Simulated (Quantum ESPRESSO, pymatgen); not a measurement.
# The cell of BaTiO₃ by seven functionals, against the measured one

BaTiO₃, cubic, space group Pm3̄m (No. 221), a = 4.035 Å, as measured (doi:10.2109/jcersj2.20147). The cell and the atoms were relaxed at zero pressure with seven functionals in Quantum ESPRESSO.

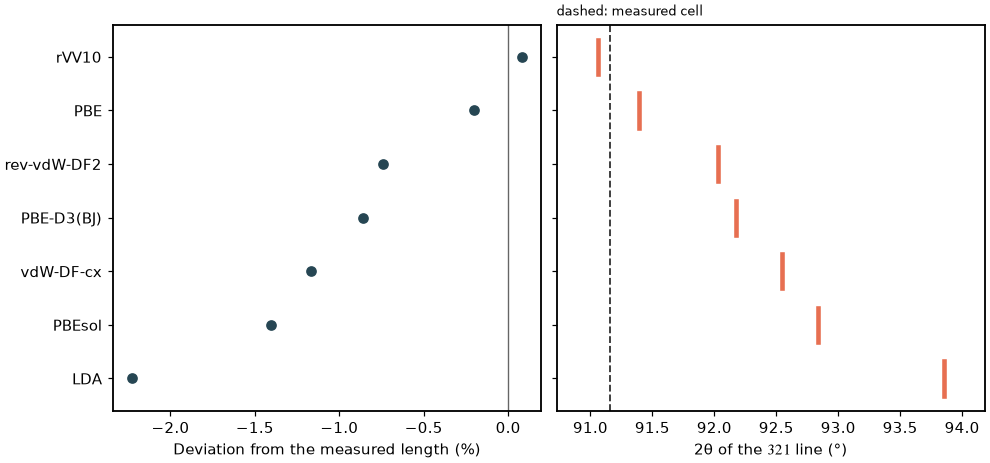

The volume deviates by −6.5 % with LDA, the smallest cell, to +0.2 % with rVV10, the largest. LDA, PBEsol and PBE follow in their usual order: LDA binds most strongly, PBE least. The dispersion correction in PBE-D3(BJ) makes the cell's volume 2.0 % smaller than with PBE alone. In a powder pattern that matters: with Cu Kα₁ radiation (1.5406 Å) the (321) line stands at 91.16° for the measured cell and between 91.06° and 93.85° for the computed ones, a smaller cell giving the larger angle. The computed cells leave out thermal expansion and zero-point motion, which usually make a real cell slightly larger; it was measured at 298 K.

```
 functional  a (Å)  volume (%)
   measured  4.035            
        LDA  3.946        −6.5
     PBEsol  3.979        −4.2
  vdW-DF-cx  3.988        −3.5
 PBE-D3(BJ)  4.001        −2.6
rev-vdW-DF2  4.006        −2.2
        PBE  4.027        −0.6
      rVV10  4.039        +0.2
```

Measured cost of the runs behind these results (BaTiO3), on shared hosts:

| program | run | level | atoms | k-mesh | cutoff | hardware | wall time |
| --- | --- | --- | --- | --- | --- | --- | --- |
| pymatgen | X-ray powder pattern | – | – | – | – | 4 threads of Arm Neoverse V1 | 2 s |
| Quantum ESPRESSO's pw.x | cell relaxation | PBE | 5 | 7×7×7 | 544.2 eV | 4 MPI ranks of Arm Neoverse V1 | 22 s |
| Quantum ESPRESSO's pw.x | cell relaxation | PBEsol | 5 | 7×7×7 | 544.2 eV | 4 MPI ranks of Arm Neoverse V1 | 28 s |
| Quantum ESPRESSO's pw.x | cell relaxation | LDA | 5 | 7×7×7 | 544.2 eV | 4 MPI ranks of Arm Neoverse V1 | 26 s |
| Quantum ESPRESSO's pw.x | cell relaxation | PBE-D3(BJ) | 5 | 7×7×7 | 544.2 eV | 4 MPI ranks of Arm Neoverse V1 | 26 s |
| Quantum ESPRESSO's pw.x | cell relaxation | vdW-DF-cx | 5 | 7×7×7 | 544.2 eV | 4 MPI ranks of Arm Neoverse V1 | 52 s |
| Quantum ESPRESSO's pw.x | cell relaxation | rVV10 | 5 | 7×7×7 | 544.2 eV | 4 MPI ranks of Arm Neoverse V1 | 30 s |
| Quantum ESPRESSO's pw.x | cell relaxation | rev-vdW-DF2 | 5 | 7×7×7 | 544.2 eV | 4 MPI ranks of Arm Neoverse V1 | 45 s |

[This study's Quantum ESPRESSO runs used version 7.5.]
